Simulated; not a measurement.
# Where S_i (4-fold void) puts its levels in the gap of MgSc2S4 (Fd-3m)

Wanted: the transition levels of a self-interstitial in MgSc2S4 (Fd-3m), from a cell of 56 host atoms with 1 S put in.

Program: an electronic-structure code. Level of theory: place-levels on PBEsol runs: charge-transition levels and formation energies with image-charge correction and potential alignment at the atomic sites. Results are calculated unless marked as measured.

## Step 1: The starting structure

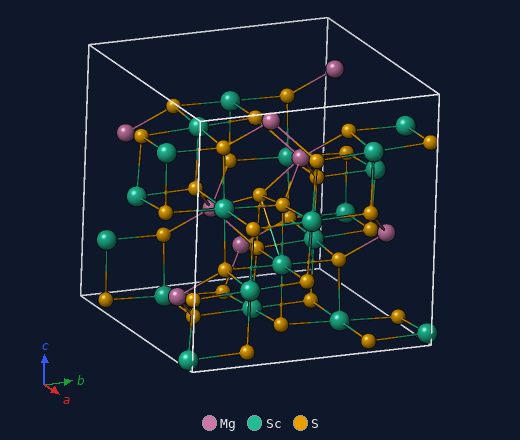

The starting structure, seen slightly off an axis (magnesium pink, scandium teal, sulfur orange). Some periodic images of atoms are drawn too.

The cell holds 57 atoms: 8 Mg, 16 Sc and 33 S. Its edges and angles: a = 10.581 Å, b = 10.581 Å, c = 10.581 Å, α = 90.0°, β = 90.0°, γ = 90.0°. It derives from MgSc2S4 (space group Fd-3m). Nearest the centre at fractional (0.162, 0.125, 0.088): S57 at 0.00 Å, Mg1 at 2.36 Å, Mg5 at 2.36 Å, S25 at 2.36 Å, S49 at 2.36 Å, S53 at 2.79 Å, S46 at 2.79 Å, S37 at 3.16 Å.

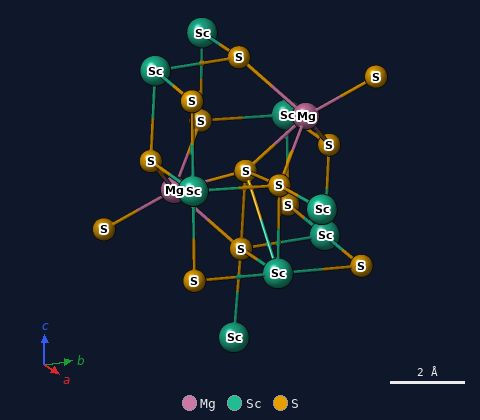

The atoms within 5 Å of the centre.

Screening for the image-charge correction: ε∞ = 6.61, ε0 = 15.67, from a response run on this crystal (DFPT, PBEsol) at that run's own cell.

The cell's shortest repeat is 10.6 Å.

## Step 2: The runs of each charge state

Levels follow from differences of total energies between charge states, each relaxed by itself.

Random displacements of about 0.05 Å break the site symmetry at the start, so that the relaxation can reach a distorted minimum if there is one. Forces are taken at one point at (¼, ¼, ¼). The cell holds 2 electrons more than the neutral one, with a uniform background that keeps it neutral on the whole.

The sampling was tested on the host first: at the k-points planned (1x1x1 shifted 0.25 0.25 0.25) its energy lies 0.000 eV an atom from the dense-mesh value, under the bound of 0.02 eV set for this test; that bounds the host's error, not the defect's.

One of the inputs; charge, spin and start change from state to state.

Contents of qm2.relax_smeared/input.yaml:

```yaml
crystal:
  lattice:
    - [10.58071308, 0.0, 0.0]
    - [0.0, 10.58071308, 0.0]
    - [0.0, 0.0, 10.58071308]
  atoms:
    - { symbol: Mg, position: [0.0, 0.0, 0.0] }
    - { symbol: Mg, position: [0.0, 0.5, 0.5] }
[... 2 atom lines left out ...]
    - { symbol: Mg, position: [0.25, 0.25, 0.25] }
[... 8 atom lines left out ...]
    - { symbol: Sc, position: [0.375, 0.875, 0.125] }
    - { symbol: Sc, position: [0.875, 0.375, 0.125] }
[... 1 atom line left out ...]
    - { symbol: Sc, position: [0.375, 0.125, 0.875] }
[... 1 atom line left out ...]
    - { symbol: Sc, position: [0.875, 0.125, 0.375] }
[... 1 atom line left out ...]
    - { symbol: Sc, position: [0.125, 0.375, 0.875] }
    - { symbol: Sc, position: [0.125, 0.875, 0.375] }
[... 2 atom lines left out ...]
    - { symbol: S, position: [0.38308278, 0.11691722, 0.11691722] }
[... 3 atom lines left out ...]
    - { symbol: S, position: [0.36691722, 0.36691722, 0.86691722] }
    - { symbol: S, position: [0.36691722, 0.86691722, 0.36691722] }
[... 4 atom lines left out ...]
    - { symbol: S, position: [0.86691722, 0.13308278, 0.13308278] }
[... 1 atom line left out ...]
    - { symbol: S, position: [0.11691722, 0.11691722, 0.38308278] }
[... 3 atom lines left out ...]
    - { symbol: S, position: [0.38308278, 0.38308278, 0.38308278] }
    - { symbol: S, position: [0.38308278, 0.88308278, 0.88308278] }
    - { symbol: S, position: [0.88308278, 0.38308278, 0.88308278] }
[... 2 atom lines left out ...]
    - { symbol: S, position: [0.13308278, 0.86691722, 0.13308278] }
[... 2 atom lines left out ...]
    - { symbol: S, position: [0.13308278, 0.13308278, 0.86691722] }
[... 3 atom lines left out ...]
    - { symbol: S, position: [0.11691722, 0.38308278, 0.11691722] }
[... 3 atom lines left out ...]
    - { symbol: S, position: [0.161988, 0.125, 0.088012] }
  host:
    repeats: [1, 1, 1]
    atoms:
      - { symbol: Mg, position: [0.0, 0.0, 0.0] }
      - { symbol: Mg, position: [0.0, 0.5, 0.5] }
      # ... 54 more atoms of the perfect host
total_charge: -2
basis:
  ecutwfc: 420
  xc_grid: 2
hamiltonian:
  xc: pbesol
kpoints:
  mp_grid: { grid: [1, 1, 1], shift: [0.25, 0.25, 0.25] }
scf:
  occupations: { method: fermi_dirac, width: 0.01 }
  max_iter: 60
output:
  forces: true
  charged_corrections:
    epsilon: 6.61
    static_epsilon: 15.67
    defect_position: [0.161988, 0.125, 0.088012]
relax:
  f_tol: 0.02
  max_steps: 80
  random_displacement: { amplitude: 0.05, seed: 8783 }
checkpoint:
  write: "../qm2.relax_smeared.run"
  compress: false
  write_wavefunctions: true
  write_every: 100000
```

Command:

```bash
dft run input.yaml --threads 4 --pin off --max-ram 14131MiB --backend cpu --events-out ev --progress --plain --runs-dir out
```

The relaxed structure is kept and the sampling changed to a 2×2×2 shifted mesh.

The run of this state that the levels use, under PBEsol:

Contents of qm2.point/input.yaml:

```yaml
crystal:
  checkpoint: "../qm2.relax_smeared.run"
  host: checkpoint
total_charge: -2
basis:
  ecutwfc: 420
  xc_grid: 2
hamiltonian:
  xc: pbesol
kpoints:
  mp_grid: { grid: [2, 2, 2], shift: [0.5, 0.5, 0.5] }
scf:
  occupations: { method: fermi_dirac, width: 0.01 }
  max_iter: 60
output:
  forces: true
  eigenvalues: true
  charged_corrections:
    epsilon: 6.61
    static_epsilon: 15.67
    defect_position: [0.161988, 0.125, 0.088012]
  eigenstates: { localisation: true }
  populations: true
  band_densities: [{ bands: [v1, v1] }, { bands: [c1, c1] }]
  write_density: true
  write_potential: true
  volumetric_format: npy
  elf: true
checkpoint:
  read: "../qm2.relax_smeared.run"
  write: "../qm2.point.run"
  compress: false
  write_wavefunctions: false
  write_every: 100000
```

Relaxations under PBEsol at one point at (¼, ¼, ¼); times on 4 threads of Arm Neoverse V2, shared host:

```csv
charge,moment (μB),occupations,outcome,steps,largest displacement against the far atoms (Å),time
−2,0,fixed,not converged,-,-,43 s
−2,0,fermi-dirac,converged,13,0.69,2.5 min
−1,1,fixed,converged,17,1.29,6.6 min
0,0,fixed,converged,14,1.29,2.6 min
+1,1,fixed,converged,14,1.26,5.5 min
−2,2,fixed,converged,20,1.30,8.6 min
```

Single points under PBEsol at a 2×2×2 shifted mesh; times on 4 threads of Arm Neoverse V2, shared host:

```csv
charge,moment (μB),occupations,outcome,time
−2,0,fermi-dirac,converged,89 s
−1,1,fermi-dirac,converged,3.2 min
0,0,fermi-dirac,converged,88 s
+1,1,fermi-dirac,converged,2.9 min
−2,2,fermi-dirac,converged,3 min
```

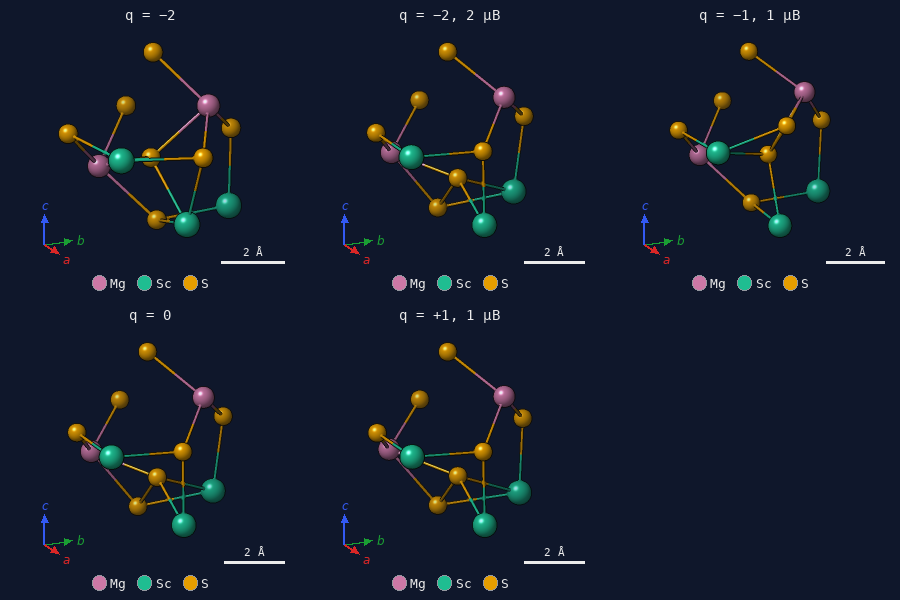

The structures near the centre after relaxation with PBEsol, by charge.

Distances (Å) from S57 to the nearest atoms after relaxation with PBEsol:

```csv
charge,moment (μB),1.,2.,3.,4.,5.,6.
−2,0,Mg 2.39,Mg 2.49,Sc 2.50,Sc 2.50,S 2.64,S 2.78
−2,2,S 2.13,Sc 2.51,Mg 2.54,Sc 2.61,S 2.83,S 3.24
−1,1,S 2.11,Sc 2.52,Mg 2.55,Sc 2.62,S 2.82,S 3.24
0,0,S 2.11,Sc 2.53,Mg 2.55,Sc 2.62,S 2.82,S 3.25
+1,1,S 2.06,Sc 2.60,Mg 2.63,Sc 2.77,S 2.84,S 3.12
```

## Step 3: place-levels, PBEsol

A charged cell interacts with its images and the background, and its potential has another zero than the host's. place-levels removes the first by a point-charge model, screened by the static dielectric constant since the ions have relaxed around the charge, and the second by comparing potentials at atoms far from the defect.

The host is a run of the defect-free crystal in the same cutoffs, grids and k-points, so that basis and sampling errors cancel in part in the differences. Its band edges come from a run of the primitive cell that searches the zone for them. Chemical potentials are energies per atom of S (S12 rings, Pnnm, not the stable S8 form), run with the same functional and cutoff.

Contents of levels.point.yaml:

```yaml
host:
  run: host.point.run
  levels_from: { run: edges.point.run }
states: [qm2.point.run, qm1_M1.point.run, q0.point.run, qp1_M1.point.run, qm2_M2.point.run]
geometry_from:
  qm2.point.run: qm2.relax_smeared.run
  qm1_M1.point.run: qm1_M1.relax.run
  q0.point.run: q0.relax.run
  qp1_M1.point.run: qp1_M1.relax.run
  qm2_M2.point.run: qm2_M2.relax.run
  host.point.run: host.relax.run
chemical_potentials:
  S:
    energy: -884.879081
    dataset: "<sha256 of the dataset>"
epsilon: 6.61
static_epsilon: 15.67
vertical:
  - { from: qm2.point.run, to: qm2.point_neutral.run }
  - { from: qm1_M1.point.run, to: qm1_M1.point_neutral.run }
  - { from: qp1_M1.point.run, to: qp1_M1.point_neutral.run }
  - { from: qm2_M2.point.run, to: qm2_M2.point_neutral.run }
```

Command:

```bash
dft place-levels levels.point.yaml -- --threads 4 --pin off --max-ram 14131MiB
```

Numbers of over 12 decimals in the logs are rounded to 6 here.

Output:

```text
[... repeated set-up lines and file paths are left out, and long positions are rounded to six places ...]
(+1/0) 0.038 eV above the valence edge, 1.426 eV under the conduction edge
(0/-1) 1.473 eV above the valence edge (+1.882 eV without the band-filling correction), in the conduction band
(-1/-2) 2.219 eV above the valence edge (+1.810 eV without the band-filling correction), in the conduction band
formation energy of charge +1: +0.968 eV with the Fermi level at the valence edge
formation energy of charge 0: +1.006 eV with the Fermi level at the valence edge
formation energy of charge -1: +2.479 eV with the Fermi level at the valence edge
formation energy of charge -2: +4.698 eV with the Fermi level at the valence edge
vertical -2 to 0: no energy, since no alignment is typed
  the change from vertical[0].from (qm2.point.run) to vertical[0].to (qm2.point_neutral.run): by its potential at epsilon 6.61 it stands at 0.178 0.106 0.106, with an rms radius of about 3.6 Å (2.4 1.9 1.9 Å across the planes of the cell's vectors); [...]
vertical -1 to 0: no energy, since no alignment is typed
  the change from vertical[1].from (qm1_M1.point.run) to vertical[1].to (qm1_M1.point_neutral.run): by its potential at epsilon 6.61 it is spread over the cell along a vector, with an rms radius of about 7.8 Å (5.1 3.5 4.8 Å across the planes of the cell's [...]
vertical +1 to 0: no energy, since no alignment is typed
  the change from vertical[2].from (qp1_M1.point.run) to vertical[2].to (qp1_M1.point_neutral.run): by its spins about the atoms it stands at 0.093 0.189 0.920, with an rms radius of about 3.1 Å (1.6 2.1 1.6 Å across the planes of the cell's vectors); [...]
vertical -2 to 0: no energy, since no alignment is typed
  the change from vertical[3].from (qm2_M2.point.run) to vertical[3].to (qm2_M2.point_neutral.run): by its potential at epsilon 6.61 it stands at 0.802 0.079 0.264, with an rms radius of about 6.9 Å (4.2 3.4 4.3 Å across the planes of the cell's vectors); [...]
  edges by pbesol of host.levels_from (edges.point.run), its mesh sampled to repeats of 37.41 Å (the valence edge +0.133 eV and the conduction edge -0.382 eV from those of the host's own run), gap 1.464 eV; the host is sampled to repeats of 29.93 Å
  the defect's cells are sampled to repeats of 29.93 Å, like sampling
  charge +1: -78386.9682 eV with its correction of +0.290 eV, at epsilon 15.67, aligned at sites: +0.1670 eV, mean over 32 atomic sites at or beyond 5.29 Å from the defect at [0.1620, 0.1250, 0.0880], with -0.000642 for the charge's moments and without [...]
  charge 0: +0.000 eV for its dipole among its images, +0.000 omitted
  charge -1: -78373.1945 eV with its correction of -0.135 eV, at epsilon 15.67, aligned at sites: +0.2585 eV, mean over 32 atomic sites at or beyond 5.29 Å from the defect at [0.1620, 0.1250, 0.0880], with -0.003269 for the charge's moments and without [...]
  charge -2: -78365.4580 eV with its correction of +0.017 eV, at epsilon 15.67, aligned at sites: +0.2378 eV, mean over 32 atomic sites at or beyond 5.29 Å from the defect at [0.1620, 0.1250, 0.0880], with +0.000000 for the charge's moments and without [...]
  charge -2: states[4] (qm2_M2.point.run) stands 0.329 eV higher, with a moment of 2.00 μB against 0.00
  states[4] (qm2_M2.point.run): levels filled in part (TS 0.003 eV): its energy is of no whole electron's
  of states[3] (qp1_M1.point.run): it parts from the run at its places by a charge that spreads by about 2.1 Å along one vector (1.8 Å or more is wide), by the spins about the atoms, where the cell does not tell a trapped carrier from a band state. [...]
  of states[2] (q0.point.run): its displacements don't fall off away from the defect: farther atoms stand 0.03 Å off the host's places. [...]
  of states[1] (qm1_M1.point.run): it parts from the run at its places by a charge that spreads by about 5.1 Å along one vector (1.8 Å or more is wide), by its potential at epsilon 6.61, taken for that of held ions (one typed too small widens it), where the [...]
  of states[0] (qm2.point.run): it parts from the run at its places by a charge that spreads by about 2.4 Å along one vector (1.8 Å or more is wide), by its potential at epsilon 6.61, taken for that of held ions (one typed too small widens it), where the cell [...]
  of states[4] (qm2_M2.point.run): it parts from the run at its places by a charge that spreads by about 4.3 Å along one vector (1.8 Å or more is wide), by its potential at epsilon 6.61, taken for that of held ions (one typed too small widens it), where the [...]
  of vertical[0].from (qm2.point.run): its displacements don't fall off away from the defect: farther atoms stand 0.048 Å off the host's places. [...]
  vertical[0].to (qm2.point_neutral.run): levels filled in part (TS 0.002 eV): its energy is of no whole electron's
  of vertical[0].to (qm2.point_neutral.run): its displacements don't fall off away from the defect: farther atoms stand 0.048 Å off the host's places. [...]
  of vertical[1].from (qm1_M1.point.run): its displacements don't fall off away from the defect: farther atoms stand 0.03 Å off the host's places. [...]
  of vertical[1].to (qm1_M1.point_neutral.run): its displacements don't fall off away from the defect: farther atoms stand 0.03 Å off the host's places. [...]
  of vertical[2].from (qp1_M1.point.run): its displacements don't fall off away from the defect: farther atoms stand 0.034 Å off the host's places. [...]
  of vertical[2].to (qp1_M1.point_neutral.run): its displacements don't fall off away from the defect: farther atoms stand 0.034 Å off the host's places. [...]
  vertical[3].from (qm2_M2.point.run): levels filled in part (TS 0.003 eV): its energy is of no whole electron's
  of vertical[3].from (qm2_M2.point.run): its displacements don't fall off away from the defect: farther atoms stand 0.035 Å off the host's places. [...]
  of vertical[3].to (qm2_M2.point_neutral.run): its displacements don't fall off away from the defect: farther atoms stand 0.035 Å off the host's places. [...]
```

Wall time 0.51 s (4 threads of Arm Neoverse V2, shared host).

Levels between the charges placed, in eV above the valence top:

```csv
,gap (eV),(+1/0),(0/−1),(−1/−2)
PBEsol,1.46,0.04,1.47,2.22
```

Corrections by state:

```csv
charge,moment (μB),image terms and alignment (eV),band filling (eV),ε used,"over the lowest of its charge, as the program ranks them, band filling apart (eV)"
+1,1.0,0.290,-,15.67,0.000
0,0.0,0.000,-,-,0.000
−1,1.0,-0.135,-0.409,15.67,0.000
−2,0.0,0.017,-,15.67,0.000
−2,2.0,-0.150,-,15.67,0.329
```

The charged structures listed were also run neutral, and place-levels reads from each pair, by the potential or the spins, how wide the charge is by which they differ; that can be the carrier of either run.

```csv
charge,rms radius (Å),spread where it is widest against the cell (Å),wide from (Å),reading
+1,3.1,2.09,1.83,wide
−1,7.8,5.11,1.83,wide
−2,3.6,2.39,1.83,wide
```

The neutral runs of these pairs need not share the spin of the lowest neutral state, and very wide values only mean spread over the cell.

From the program's caveats on the states, each cut to its opening words:

- charge +1 (1 μB): it parts from the run at its places by a charge that spreads by about 2.1 Å along one vector (1.8 Å or more is wide), by the spins about the atoms, where the [...]
- charge +1 (1 μB): its displacements don't fall off away from the defect: farther atoms stand 0.034 Å off the host's places
- charge 0, −1 (1 μB): its displacements don't fall off away from the defect: farther atoms stand 0.03 Å off the host's places
- charge −1 (1 μB): it parts from the run at its places by a charge that spreads by about 5.1 Å along one vector (1.8 Å or more is wide), by its potential at epsilon 6.61, taken [...]
- charge −1 (1 μB): a band-filling correction moves a carrier to the host's band edge, which changes its energy by -0.409 eV
- charge −2: it parts from the run at its places by a charge that spreads by about 2.4 Å along one vector (1.8 Å or more is wide), by its potential at epsilon 6.61, taken [...]
- charge −2: its alignment with the host at atomic sites is doubtful: the mean over the far sites moves by +0.0505 eV from their farther parts to their nearer, more than [...]
- charge −2: its displacements don't fall off away from the defect: farther atoms stand 0.048 Å off the host's places
- charge −2 (2 μB): it parts from the run at its places by a charge that spreads by about 4.3 Å along one vector (1.8 Å or more is wide), by its potential at epsilon 6.61, taken [...]
- charge −2 (2 μB): its displacements don't fall off away from the defect: farther atoms stand 0.035 Å off the host's places
- charge −2 (2 μB): its moments are held at its close (magnetization.spin_locking), by a field of 0.060 eV a Bohr magneton, and its energy and levels are of the state that this [...]

Formation energies (eV), elemental references (Δμ(S) = 0.00 eV):

```csv
charge,Fermi level at the valence top,at the conduction bottom
+1,0.97,2.43
0,1.01,1.01
−1,2.48,1.02
−2,4.70,1.77
```

## Step 4: Outcome

```yaml
gap_of_the_host: 1.46 eV (PBEsol)
level_plus_1_over_0: 0.04 eV above the valence top
level_0_minus_1: 1.47 eV above the valence top, past the conduction bottom (1.88 eV above the valence top without the band-filling term)
level_minus_1_minus_2: 2.22 eV above the valence top, past the conduction bottom (1.81 eV above the valence top without the band-filling term)
lowest_of_the_charges_placed_just_above_the_valence_top_0p02_ev: +1
lowest_of_the_charges_placed_just_below_the_conduction_bottom_0p02_ev: 0
lowest_formation_energy_at_mid_gap_of_the_charges_run_elemental_references: 1.01 eV
```

In words: Of the charges placed (−2, −1, 0 and +1), the lowest changes at 0.04 eV (+1/0) above the valence top, in a gap of 1.46 eV. (+1/0) lies nearer to a band edge than the share of the finite-size correction in it (0.29 eV), and that correction holds for a localised charge alone. (+1/0) lies 0.04 eV from a band edge, less than the doubt on such levels. Charges above +1 were not placed, so these runs say nothing of levels that involve them. States placed: +1 at 1 μB; 0 at 0 μB; −1 at 1 μB; −2 at 0 μB and 2 μB. Other spin states or structures, where not listed, weren't placed. The program finds carriers beyond a band edge of the host and adds a band-filling term at charge −1 (-0.41 eV); steps to such a charge show no bound level, and a defect level inside a band would be read the same way. At charge −2, −1, 0 and +1 the atom put in ends up to 1.3 Å from its starting place, so the name tells the start alone and the levels can join different sites. The program doubts the alignment of potentials for at least one state, a sign that the cell is small. Keep in mind: PBEsol makes the gap too small and tends to spread out bound carriers; force components of up to 0.13 eV/Å remain in a run at the final settings.

[Logs are printed without paths, hosts, clocks, repeated set-up lines and the standing remarks that a program may print on its own settings, such as how far it seeks lower states.]

[Hosts, paths, dates, database ids (printed as entryN), source tags and the programs' standing remarks are cut or masked in the printed files.]

[Where a table of states has a column of steps, it counts the stored structures, which are thinned; the runs took as many ionic steps or more.]

[A defect's name tells the site on which it was built; relaxed atoms can leave that site.]

[For some hosts the program warned that the k-mesh of the response run may be too coarse for force constants and the static dielectric constant; such warnings are not shown here.]
